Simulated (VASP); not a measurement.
# La2O3: X-ray absorption with a core hole, part 2 of 3

Aim: an X-ray absorption edge of La2O3 by the supercell core-hole method. The cell has space group P-3m1, a computed entry that need not be the common form of this compound. The start is a computed cell from the Materials Project.

VASP 6.6.1, plane waves and PAW; the level of theory is named at each step.

So far: Starting point; Supercell without a hole.

## Step 3: K edge, Wyckoff site O a, full hole

This step: supercell core-hole method, PBE, full hole; plane waves and PAW (O, La, O) (VASP 6.6.1).

One core electron is taken from the first atom, which POSCAR lists as a species of its own, and NELECT stays that of the neutral valence shell, so the cell is charged against a background. NBANDS covers the range above the edge. The first density still holds the charge taken from the core, which is what the BRMIX lines of the log report.

Input file INCAR:

```
SYSTEM = La2O3
PREC = Accurate
ENCUT = 400
EDIFF = 1E-06
NELM = 100
ISMEAR = 0
SIGMA = 0.05
LREAL = .FALSE.
ALGO = Normal
GGA = PE
NBANDS = 200
LASPH = .TRUE.
LWAVE = .FALSE.
LCHARG = .FALSE.
KPAR = 2
ICORELEVEL = 2
CLNT = 1
CLN = 1
CLL = 0
CLZ = 1
CH_LSPEC = .TRUE.
CH_NEDOS = 1500
CH_SIGMA = 0.5
NELECT = 120
```

Input file POSCAR:

```
La2O3
1.0
   -5.8961668170      3.4041534990      0.0000000000
   -5.8961668170     -3.4041534990      0.0000000000
    3.9307778780      0.0000000000      6.1119535200
O La O
1 6 8
Direct
    0.6666666667      0.6666666667      0.0000000000
    0.0820785600      0.4154118933      0.2462356800
    0.7487452267      0.0820785600      0.2462356800
    0.4154118934      0.7487452267      0.2462356800
    0.9179214400      0.5845881067      0.7537643200
    0.5845881066      0.2512547733      0.7537643200
    0.2512547733      0.9179214400      0.7537643200
    0.3333333333      0.3333333333      0.0000000000
    0.0000000000      0.0000000000      0.0000000000
    0.2152968834      0.5486302167      0.6458906500
    0.8819635500      0.2152968833      0.6458906500
    0.5486302167      0.8819635500      0.6458906500
    0.7847031166      0.4513697833      0.3541093500
    0.4513697833      0.1180364500      0.3541093500
    0.1180364500      0.7847031167      0.3541093500
```

Input file KPOINTS:

```
Automatic mesh
0
Gamma
3 3 3
0 0 0
```

The projector-augmented-wave data sets are O, La and O (PBE family, release 64).

The run is started by

```sh
> mpirun -np 8 vasp_std
```

What it wrote:

```text
[banner, memory and clock lines left out]
running    8 mpi-ranks, on    1 nodes
 distrk:  each k-point on    4 cores,    2 groups
 distr:  one band on    1 cores,    4 groups

 POSCAR found type information on POSCAR O LaO
 POSCAR found :  3 types and      15 ions
|                                                                             |
|           W    W    AA    RRRRR   N    N  II  N    N   GGGG   !!!           |
|           W    W   A  A   R    R  NN   N  II  NN   N  G    G  !!!           |
|           W    W  A    A  R    R  N N  N  II  N N  N  G       !!!           |
|           W WW W  AAAAAA  RRRRR   N  N N  II  N  N N  G  GGG   !            |
|           WW  WW  A    A  R   R   N   NN  II  N   NN  G    G                |
|           W    W  A    A  R    R  N    N  II  N    N   GGGG   !!!           |
|                                                                             |
|     For optimal performance we recommend to set                             |
|       NCORE = 2 up to number-of-cores-per-socket                            |
|     NCORE specifies how many cores store one orbital (NPAR=cpu/NCORE).      |
|     This setting can greatly improve the performance of VASP for DFT.       |
|     The default, NCORE=1 might be grossly inefficient on modern             |
|     multi-core architectures or massively parallel machines. Do your        |
|     Unfortunately you need to use the default for GW and RPA                |
|     calculations (for HF NCORE is supported but not extensively tested      |
|     yet).                                                                   |
|                                                                             |

 LDA part: xc-table for (Slater+PW92), standard interpolation
 POSCAR, INCAR and KPOINTS ok, starting setup
 FFT: planning ... GRIDC
 FFT: planning ... GRID_SOFT
 FFT: planning ... GRID
 WAVECAR not read
 entering main loop
       N       E                     dE             d eps       ncg     rms          rms(c)
DAV:   1     0.138554216646E+04    0.13855E+04   -0.20498E+04  3208   0.744E+02
DAV:   2     0.124449597364E+03   -0.12611E+04   -0.85659E+03  2528   0.192E+02
DAV:   3    -0.258688161150E+03   -0.38314E+03   -0.33230E+03  2504   0.110E+02
DAV:   4    -0.296394922017E+03   -0.37707E+02   -0.36086E+02  2824   0.376E+01
DAV:   5    -0.299200630311E+03   -0.28057E+01   -0.27312E+01  4368   0.915E+00BRMIX: very serious problems
 the old and the new charge density differ
 old charge density:   121.00000 new  120.00000
BRMIX: very serious problems
 the old and the new charge density differ
 old charge density:   121.00000 new  120.00000
    0.341E+01
DAV:   6    -0.271575813236E+03    0.27625E+02   -0.34467E+01  3968   0.200E+01    0.132E+01
DAV:   7    -0.270937322183E+03    0.63849E+00   -0.83555E+00  3504   0.851E+00    0.568E+00
DAV:   8    -0.270857881634E+03    0.79441E-01   -0.80597E-01  3000   0.250E+00    0.330E+00
DAV:   9    -0.270893507391E+03   -0.35626E-01   -0.19501E-01  3400   0.106E+00    0.828E-01
DAV:  10    -0.270903514867E+03   -0.10007E-01   -0.22632E-02  3048   0.440E-01    0.311E-01
DAV:  11    -0.270908346026E+03   -0.48312E-02   -0.69463E-03  3352   0.189E-01    0.190E-01
DAV:  12    -0.270908617797E+03   -0.27177E-03   -0.81562E-04  3200   0.774E-02    0.372E-02
DAV:  13    -0.270908777782E+03   -0.15998E-03   -0.17999E-04  2832   0.307E-02    0.163E-02
DAV:  14    -0.270908808457E+03   -0.30675E-04   -0.24862E-05  3016   0.113E-02    0.593E-03
DAV:  15    -0.270908814159E+03   -0.57025E-05   -0.53119E-06  2864   0.487E-03    0.241E-03
DAV:  16    -0.270908814803E+03   -0.64404E-06   -0.10151E-06  2528   0.192E-03
   1 F= -.27090881E+03 E0= -.27090881E+03  d E =-.451238E-19
 Starting Core_Hole_Spec
 Ending Core_Hole_Spec
```

Wall time 24 s (8 MPI ranks of Intel Xeon 6975P-C (Granite Rapids), shared host); peak memory 1.7 GiB; 3 min of CPU time.

OUTCAR, selected parts (step 3):

```text
NELECT = 120

 ion  position               nearest neighbor table
   1  0.667  0.667  0.000-   5 2.72   3 2.72   4 2.72   2 2.72   7 2.72   6 2.72
   2  0.082  0.415  0.246-  14 2.36  15 2.36  13 2.36  10 2.44   8 2.72   9 2.72   1 2.72
   3  0.749  0.082  0.246-  13 2.36  15 2.36  14 2.36  11 2.44   1 2.72   9 2.72   8 2.72
   4  0.415  0.749  0.246-  14 2.36  13 2.36  15 2.36  12 2.44   1 2.72   9 2.72   8 2.72
   5  0.918  0.585  0.754-  12 2.36  11 2.36  10 2.36  13 2.44   1 2.72   9 2.72   8 2.72
   6  0.585  0.251  0.754-  12 2.36  10 2.36  11 2.36  14 2.44   8 2.72   9 2.72   1 2.72
   7  0.251  0.918  0.754-  10 2.36  11 2.36  12 2.36  15 2.44   8 2.72   9 2.72   1 2.72
   8  0.333  0.333  0.000-   2 2.72   7 2.72   6 2.72   5 2.72   3 2.72   4 2.72
   9  0.000  0.000  0.000-   3 2.72   7 2.72   5 2.72   2 2.72   6 2.72   4 2.72
  10  0.215  0.549  0.646-   7 2.36   6 2.36   5 2.36   2 2.44
  11  0.882  0.215  0.646-   7 2.36   5 2.36   6 2.36   3 2.44
  12  0.549  0.882  0.646-   6 2.36   5 2.36   7 2.36   4 2.44
  13  0.785  0.451  0.354-   3 2.36   4 2.36   2 2.36   5 2.44
  14  0.451  0.118  0.354-   4 2.36   2 2.36   3 2.36   6 2.44
  15  0.118  0.785  0.354-   3 2.36   2 2.36   4 2.36   7 2.44

 Found      6 irreducible k-points:

   k-points           NKPTS =      6   k-points in BZ     NKDIM =      6   number of bands    NBANDS=    200

 the core state eigenenergies are
   1-  1s   -563.5746
   2-  1s -38725.2019  2s  -6150.6324  2p  -5510.1239  3s  -1302.8401  3p  -1098.4208
       3d   -805.0156  4s   -250.3097  4p   -183.8803  4d    -87.8285
   3-  1s -38725.2019  2s  -6150.6324  2p  -5510.1239  3s  -1302.8401  3p  -1098.4208
       3d   -805.0156  4s   -250.3097  4p   -183.8803  4d    -87.8285
   4-  1s -38725.2019  2s  -6150.6324  2p  -5510.1239  3s  -1302.8401  3p  -1098.4208
       3d   -805.0156  4s   -250.3097  4p   -183.8803  4d    -87.8285
   5-  1s -38725.2019  2s  -6150.6324  2p  -5510.1239  3s  -1302.8401  3p  -1098.4208
       3d   -805.0156  4s   -250.3097  4p   -183.8803  4d    -87.8285
   6-  1s -38725.2019  2s  -6150.6324  2p  -5510.1239  3s  -1302.8401  3p  -1098.4208
       3d   -805.0156  4s   -250.3097  4p   -183.8803  4d    -87.8285
   7-  1s -38725.2019  2s  -6150.6324  2p  -5510.1239  3s  -1302.8401  3p  -1098.4208
       3d   -805.0156  4s   -250.3097  4p   -183.8803  4d    -87.8285
   8-  1s   -497.3643
   9-  1s   -497.3643
  10-  1s   -497.6260
  11-  1s   -497.6260
  12-  1s   -497.6260
  13-  1s   -497.6260
  14-  1s   -497.6260
  15-  1s   -497.6260

 E-fermi :   6.3468

 k-point     1 :       0.0000    0.0000    0.0000
  band No.  band energies     occupation
    ...
     56       5.8158      2.00000
     57       5.8158      2.00000
     58       5.8854      2.00000
     59       5.9096      2.00000
     60       5.9790      2.00000
     61      10.1820      0.00000
     62      10.2034      0.00000
     63      10.3996      0.00000
     64      10.5383      0.00000
     65      10.5383      0.00000
    ...

 k-point     2 :       0.3333   -0.0000    0.0000
  band No.  band energies     occupation
    ...
     56       5.6924      2.00000
     57       5.7597      2.00000
     58       5.8920      2.00000
     59       5.9292      2.00000
     60       6.0231      2.00000
     61      10.1906      0.00000
     62      10.3619      0.00000
     63      10.4207      0.00000
     64      10.5663      0.00000
     65      10.6074      0.00000
    ...

  Total      -14.9526800    -14.9526800    -16.5097236      0.0000002      0.0000000      0.0000000
  in kB      -97.6429036    -97.6429036   -107.8105967      0.0000011      0.0000000      0.0000000
  external PRESSURE =    -101.0321346 kB  Pullay stress =       0.0000000 kB

 POSITION                                       TOTAL-FORCE (eV/Angst)
 -----------------------------------------------------------------------------------
     -7.86156      0.00000      0.00000        -0.000000     -0.000000      0.000000
     -1.96539     -1.13472      1.50498         0.005142      1.119229      0.621525
     -3.93078      2.26944      1.50498        -0.971852     -0.555162      0.621525
     -5.89617     -1.13472      1.50498         0.966710     -0.564067      0.621525
     -5.89617      1.13472      4.60697        -0.966710      0.564067     -0.621525
     -1.96539      1.13472      4.60697         0.971852      0.555162     -0.621525
     -3.93078     -2.26944      4.60697        -0.005142     -1.119229     -0.621525
     -3.93078      0.00000      0.00000        -0.000000     -0.000000      0.005271
      0.00000      0.00000      0.00000        -0.000000     -0.000000     -0.005271
     -1.96539     -1.13472      3.94765        -0.101606      0.061457      0.214818
     -3.93078      2.26944      3.94765        -0.002420     -0.118722      0.214818
     -5.89617     -1.13472      3.94765         0.104027      0.057265      0.214818
     -5.89617      1.13472      2.16430        -0.104027     -0.057265     -0.214818
     -1.96539      1.13472      2.16430         0.002420      0.118722     -0.214818
     -3.93078     -2.26944      2.16430         0.101606     -0.061457     -0.214818
 -----------------------------------------------------------------------------------
    total drift:                               -0.000002      0.000000      0.000003

  FREE ENERGIE OF THE ION-ELECTRON SYSTEM (eV)
  ---------------------------------------------------
  free  energy   TOTEN  =      -270.9088148032 eV

  energy  without entropy=     -270.9088148032  energy(sigma->0) =     -270.90881480

[... 7 parts as in an earlier step ...]

[... 4 further parts left out ...]
```

Numbers from this step:

| Property | Result |
| --- | --- |
| free energy (TOTEN) | -270.9088 eV |
| Fermi energy | 6.347 eV |

The imaginary dielectric function times 10^5 has structure finer than the step of the table below, so its rows give means over 2 eV, whole bins alone (the curve runs from 517 to 562 eV). Peaks (eV: height): xx 526.0: 22.0, 530.6: 19.3, 543.7: 10.1; zz 526.1: 20.9, 529.4: 17.4, 534.7: 10.2, 538.8: 10.9, 548.7: 15.0.

Smoothed further by a Gaussian, to a width of roughly 1 to 1.2 eV in all; heights scale with one over the cell volume; the energy axis is the program's own, and the fall at its high end is where NBANDS ends. Table of imaginary dielectric function times 10^5 by photon energy; means over each step:

```csv
photon energy (eV),xx,zz
520,0.0610,0.0139
522,0.0258,0.00562
524,1.69,0.945
526,18.2,14.6
528,7.25,13.4
530,13.1,11.7
532,7.62,1.41
534,5.19,6.36
536,3.28,5.73
538,4.24,7.90
540,6.17,7.10
542,6.65,3.78
544,8.77,4.29
546,7.89,7.77
548,8.04,10.5
550,1.79,3.43
552,4.0e-4,5.1e-4
```

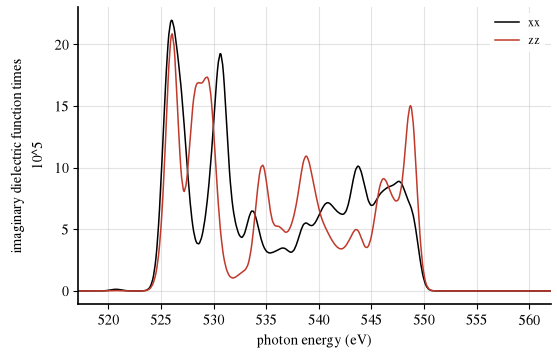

Imaginary dielectric function times 10^5, plotted against photon energy.

The smoothed xx curve reaches a tenth of its top at about 524 eV.

## Step 4: K edge, Wyckoff site O a, no hole

This step: supercell core-hole method, PBE, no hole; plane waves and PAW (O, La, O) (VASP 6.6.1).

With CLZ = 0 the final states feel no hole, which shows what the hole does. NBANDS covers the range above the edge.

Changes to INCAR since step 3:

```diff
@@ -19,3 +19,3 @@
 CLL = 0
-CLZ = 1
+CLZ = 0
 CH_LSPEC = .TRUE.
@@ -23,2 +23 @@
 CH_SIGMA = 0.5
-NELECT = 120
```

POSCAR is that of step 3.

KPOINTS is that of step 3.

The run is started by

```sh
> mpirun -np 8 vasp_std
```

What it wrote:

```text
[banner, memory and clock lines left out]
running    8 mpi-ranks, on    1 nodes
 distrk:  each k-point on    4 cores,    2 groups
 distr:  one band on    1 cores,    4 groups

 POSCAR found type information on POSCAR O LaO
 POSCAR found :  3 types and      15 ions
 [... a notice as in an earlier step ...]

 LDA part: xc-table for (Slater+PW92), standard interpolation
 POSCAR, INCAR and KPOINTS ok, starting setup
 FFT: planning ... GRIDC
 FFT: planning ... GRID_SOFT
 FFT: planning ... GRID
 WAVECAR not read
 entering main loop
       N       E                     dE             d eps       ncg     rms          rms(c)
DAV:   1     0.148585913252E+04    0.14859E+04   -0.20435E+04  3208   0.745E+02
DAV:   2     0.272045108493E+03   -0.12138E+04   -0.82670E+03  2520   0.190E+02
DAV:   3    -0.102595946037E+03   -0.37464E+03   -0.32200E+03  2464   0.108E+02
DAV:   4    -0.139614100237E+03   -0.37018E+02   -0.35354E+02  2848   0.369E+01
DAV:   5    -0.142455461992E+03   -0.28414E+01   -0.27662E+01  4256   0.911E+00    0.253E+01
DAV:   6    -0.126571871643E+03    0.15884E+02   -0.23787E+01  4016   0.151E+01    0.131E+01
DAV:   7    -0.125637228782E+03    0.93464E+00   -0.40143E+00  3664   0.716E+00    0.627E+00
DAV:   8    -0.125575230679E+03    0.61998E-01   -0.91889E-01  3264   0.239E+00    0.209E+00
DAV:   9    -0.125605154089E+03   -0.29923E-01   -0.14976E-01  3136   0.102E+00    0.631E-01
DAV:  10    -0.125607762598E+03   -0.26085E-02   -0.20383E-02  3536   0.333E-01    0.423E-01
DAV:  11    -0.125612087917E+03   -0.43253E-02   -0.42781E-03  3448   0.156E-01    0.107E-01
DAV:  12    -0.125612296301E+03   -0.20838E-03   -0.44989E-04  3096   0.709E-02    0.355E-02
DAV:  13    -0.125612381967E+03   -0.85666E-04   -0.16754E-04  2896   0.261E-02    0.115E-02
DAV:  14    -0.125612406967E+03   -0.25000E-04   -0.22464E-05  3088   0.107E-02    0.579E-03
DAV:  15    -0.125612411170E+03   -0.42029E-05   -0.46129E-06  2632   0.473E-03    0.210E-03
DAV:  16    -0.125612411257E+03   -0.87084E-07   -0.39406E-07  2744   0.187E-03
   1 F= -.12561241E+03 E0= -.12561241E+03  d E =-.691040E-23
 Starting Core_Hole_Spec
 Ending Core_Hole_Spec
```

The job ended after 23 s (8 MPI ranks; peak memory 1.8 GiB; 2.9 min of CPU time).

[end of part 2 of 3]

[Lines on the potential files, build, host, timing and source positions are cut from VASP's logs without a mark.]

[Logs are printed without paths, hosts, clocks, repeated set-up lines and the standing remarks that a program may print on its own settings, such as how far it seeks lower states.]

[Hosts, paths, dates, database ids (printed as entryN), source tags and the programs' standing remarks are cut or masked in the printed files.]
